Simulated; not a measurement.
**ZnSe: 7 runs along one coordinate**

System: ZnSe (Imm2, 2 atoms in the cell).
Method: DFT LDA, scalar-relativistic, plane waves, PAW, PAW set soft_1, no spin polarisation.

The 7 runs differ only in the geometry, by an even scaling of the cell at fixed fractional positions. The structure derives from an entry of the Crystallography Open Database.

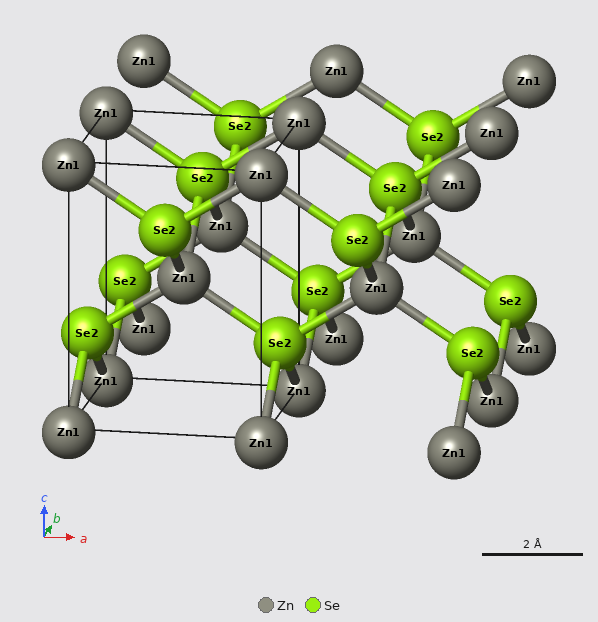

Figure 1. The structure of run 4 (ball-and-stick view of the cell 2 times as large as that of the calculation, set on its symmetry axes, repeated 2 × 2 × 1, seen slightly off an axis; atoms are numbered from 1 in the order of the input).

**Input of run 4**
```yaml
crystal:
  lattice:
    - [0.0, 2.7836096652, 2.7836096652]
    - [2.7836096652, 0.0, 2.7836096652]
    - [2.7836096652, 2.7836096652, 0.0]
  atoms:
    - { symbol: Zn, position: [0.0136513393, -0.0136513393, -0.0136513393] }
    - { symbol: Se, position: [0.7386980719, 0.7613019281, 0.7613019281] }
basis:
  ecutwfc: 520.0
kpoints:
  mp_grid: { grid: [8, 8, 8] }
hamiltonian:
  xc: lda
  pseudopotentials: { kind: paw, paw: { folder: soft_1 } }
scf:
  occupations: { method: gaussian, width: 0.05 }
output:
  forces: true
  stress: true
  eigenvalues: true
```

Command:
```bash
dft run input.yaml --threads 1 --pin off --max-ram 2048MiB --backend cpu --events-out ev --progress --plain --runs-dir out
```

Lattice vectors (Å) and fractional positions of run 4:
```
   0.000000    2.783610    2.783610
   2.783610    0.000000    2.783610
   2.783610    2.783610    0.000000
Zn  0.013651 -0.013651 -0.013651
Se  0.738698  0.761302  0.761302
```

Run 6 differs from it as follows:
```diff
-    - [0.0, 2.7836096652, 2.7836096652]
-    - [2.7836096652, 0.0, 2.7836096652]
-    - [2.7836096652, 2.7836096652, 0.0]
+    - [0.0, 2.8300959466, 2.8300959466]
+    - [2.8300959466, 0.0, 2.8300959466]
+    - [2.8300959466, 2.8300959466, 0.0]
```

**Results, with one run withheld**

| run | volume per atom (Å³) | free energy per atom, from the lowest run given (meV) | pressure (GPa) | gap on the mesh (eV) |
| --- | --- | --- | --- | --- |
| 1 | 19.991 | 36.36 | 7.22 | 1.47 |
| 2 | 20.506 | 17.19 | 4.76 | 1.36 |
| 3 | 21.036 | 5.17 | 2.55 | 1.24 |
| 4 | 21.569 | 0.00 | 0.61 | 1.14 |
| 5 | 22.110 | 0.92 | −1.11 | 1.03 |
| 6 | 22.667 | ? | ? | ? |
| 7 | 23.227 | 19.19 | −3.99 | 0.83 |

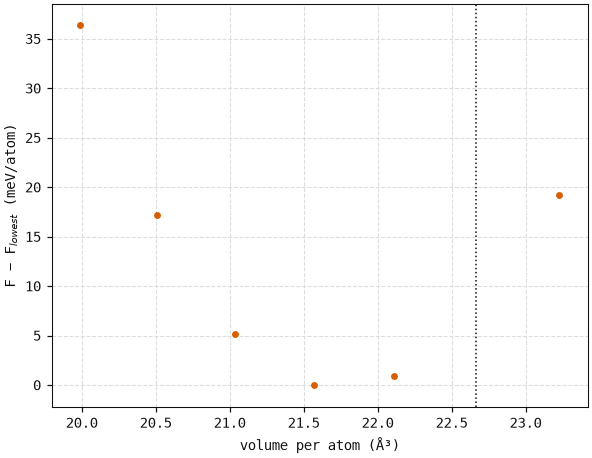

Figure 2. Free energy per atom of the runs given; the dotted line marks run 6.

Estimate the energy of run 6 from the others.

A cubic polynomial in V^(−2/3) (the Birch–Murnaghan form), fitted to the 6 runs given, misses them by at most 0.01 meV per atom. With x = V^(−2/3) − 0.12988 Å⁻², it reads F = 1.2281 + 2035.8 x + 6.6131e+05 x² + 1.3887e+06 x³ (meV per atom). At run 6 it gives 7.52 meV per atom, and the run itself gives 7.53. The slope of the fit gives a pressure −dF/dV of −2.65 GPa there, and the run prints −2.65 GPa. The fit has its minimum at 21.752 Å³ per atom, where V d²F/dV² gives 70.6 GPa. Cell shape and fractional positions are held, so this is the stiffness under even scaling; the relaxed bulk modulus wasn't computed. The gap on the mesh goes, without turning, from 1.47 eV in run 1 to 0.83 eV in run 7; run 6 has 0.93 eV. These are gaps of this functional on this mesh, which can miss the band edges; they aren't the measured gap.

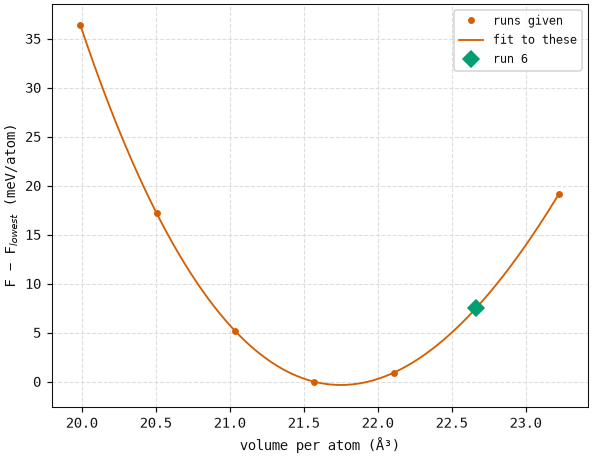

Figure 3. The fit and the withheld run.

**Output, shortened to warnings, some set-up lines, iterations and results (run 6)**
```
Warning: [file] the record states the generating functional pbe (its physics header spells it `PBE`), which answers neither for hamiltonian.xc's functional nor for the lda family's — results may be inconsistent (PPs are generated against a specific XC)
Warning: [file] the record states the generating functional pbe (its physics header spells it `PBE`), which answers neither for hamiltonian.xc's functional nor for the lda family's — results may be inconsistent (PPs are generated against a specific XC)
Basis set: ecut = 520 eV, 1243 PW (Γ)
Symmetry: 4 space group operations
k-points: 95 of 512 (time reversal used)
Initial density: superposition of atomic densities (chi_scale 0.1, normalization cell, long waves kept (reshape's long-wave potential 0.00 eV rms))
[...]
SCF iter   1: F=—  HF=-8631.142353 eV  |F-HF|=—  |Δ(HF+E_count)|=         —  Δρ=5.94e-2  dr2=1.01e0  ethr=3.10e-3  ⟨swp⟩=6.0  Hψ=9621  notcnv=0
SCF iter   2: F=—  HF=-8630.881771 eV  |F-HF|=—  |Δ(HF+E_count)|=   2.61e-1  Δρ=2.52e-2  dr2=1.85e-1  ethr=3.10e-3  ⟨swp⟩=3.0  Hψ=3951  notcnv=0
SCF iter   3: F=—  HF=-8630.795185 eV  |F-HF|=—  |Δ(HF+E_count)|=   8.66e-2  Δρ=1.15e-2  dr2=3.13e-2  ethr=6.60e-4  ⟨swp⟩=2.1  Hψ=3590  notcnv=0
SCF iter   4: F=—  HF=-8630.787474 eV  |F-HF|=—  |Δ(HF+E_count)|=   7.71e-3  Δρ=2.88e-3  dr2=2.05e-3  ethr=1.12e-4  ⟨swp⟩=2.0  Hψ=3610  notcnv=0
SCF iter   5: F=—  HF=-8630.787974 eV  |F-HF|=—  |Δ(HF+E_count)|=   5.00e-4  Δρ=1.02e-3  dr2=3.79e-4  ethr=7.32e-6  ⟨swp⟩=2.0  Hψ=2943  notcnv=0
SCF iter   6: F=—  HF=-8630.788020 eV  |F-HF|=—  |Δ(HF+E_count)|=   4.62e-5  Δρ=6.52e-5  dr2=1.22e-6  ethr=1.35e-6  ⟨swp⟩=2.0  Hψ=3039  notcnv=0
SCF iter   7: F=—  HF=-8630.788019 eV  |F-HF|=—  |Δ(HF+E_count)|=   6.00e-7  Δρ=3.33e-5  dr2=4.37e-7  ethr=3.57e-10  ⟨swp⟩=7.3  Hψ=10106  notcnv=0
SCF iter   8: F=-8630.788019 eV  HF=-8630.788019 eV  |F-HF|=2.21e-8  |Δ(HF+E_count)|=   2.15e-7  Δρ=1.16e-5  dr2=3.15e-8  ethr=3.57e-10  ⟨swp⟩=3.0  Hψ=7133  notcnv=0
SCF 1 converged in 8 iterations: F = -8630.788019 eV  dr2 = 3.15e-8
SCF converged after 8 iterations
Free energy (F): -8630.788019 eV
Harris-Foulkes:  -8630.788019 eV  (|F-HF|=2.21e-8)
Internal energy: -8630.788019 eV  (E = F + TS)
E sigma→0 (E₀):  -8630.788019 eV
Fermi energy:    6.861542 eV
--- Per-component energies (eV) ---
  E_band       = -400.076655
  E_kinetic    = 259.196085
  E_local      = -4848.688568  (includes V_loc(G=0)·N_el)
  E_nonlocal   = 472.536500
  E_hartree    = 2238.394250
  E_xc         = -162.418940
  E_vxc        = -142.094740  (∫ρ·V_xc dr)
  E_paw        = -3871.607081  (= ΣΔE_a)
  E_vpaw       = -617.822355  (= ΣTr[D̂ρ^β])
  E_aug_tail   = 0.000088  (compensation charges beyond the density's cutoff)
  E_ewald      = -2721.974856
  E_core_change = 3.774503  (= ΣΔE_core)
  E_smearing   = -0.000000  (= −TS)
  E_closure    = -0.000000  (closes the sum)
  Σ components = -8630.788019   (vs F -8630.788019, Δ=0.00e0)
--- Forces (eV/Å), atoms counted from 1 ---
  atom   1  Zn     0.73432078     0.00000000     0.00000000
  atom   2  Se    -0.73433647    -0.00000000    -0.00000000
  max |Σ_I F_I| component: 1.57e-5 eV/Å
--- Stress (GPa, compression-positive) ---
       -2.955789       0.000000      -0.000000
       -0.000000      -2.500648       2.292638
       -0.000000       2.292638      -2.500648
  P = ⅓ Tr σ = -2.6524 GPa (-26.524 kbar)
```

The program warns: the PAW datasets were made with another functional.

Run times: 7 timed runs behind this (LDA single point; inputs of 2 atoms) needed 19 to 26 s of wall time each (median 21 s), on one thread of Arm Neoverse N1. The hosts were shared with other jobs. The program was a development build.
